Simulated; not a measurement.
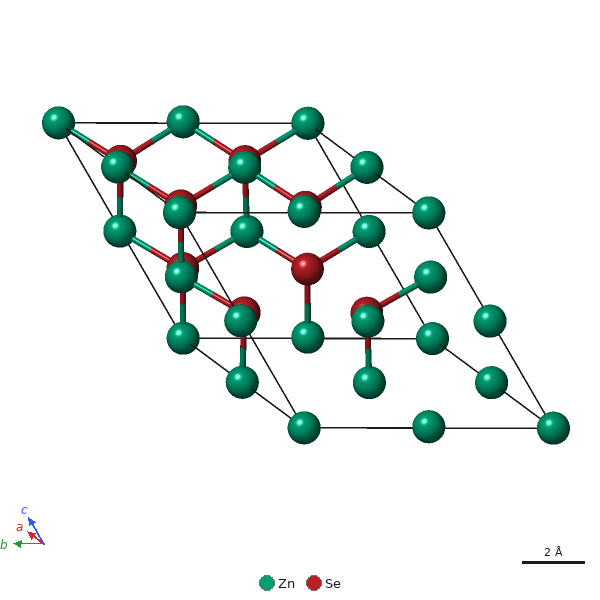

The image is a ball-and-stick drawing of a crystal, viewed from a general direction. The supercell is outlined; an atom on or near a face, edge or corner is repeated at each equivalent position. The host is ZnSe, in a cell of 16 sites, and the cell is neutral.

**What imperfection does the supercell contain?**

A zinc vacancy. Around the empty site lie four Se at about 2.4 Å.

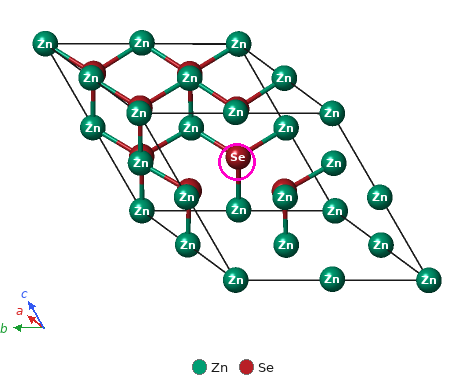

The same cell with a ring at the defect's site.

The atoms were relaxed in the host's cell with DFT PBE, scalar-relativistic, plane waves, PAW.

Timing: the PBE relaxation behind this (15 atoms in its input) took 42 s of wall time on 4 threads of AMD EPYC (Zen 3), with a peak memory of 1.4 GiB. The machine was shared, so the time is rough. The program was a development build.
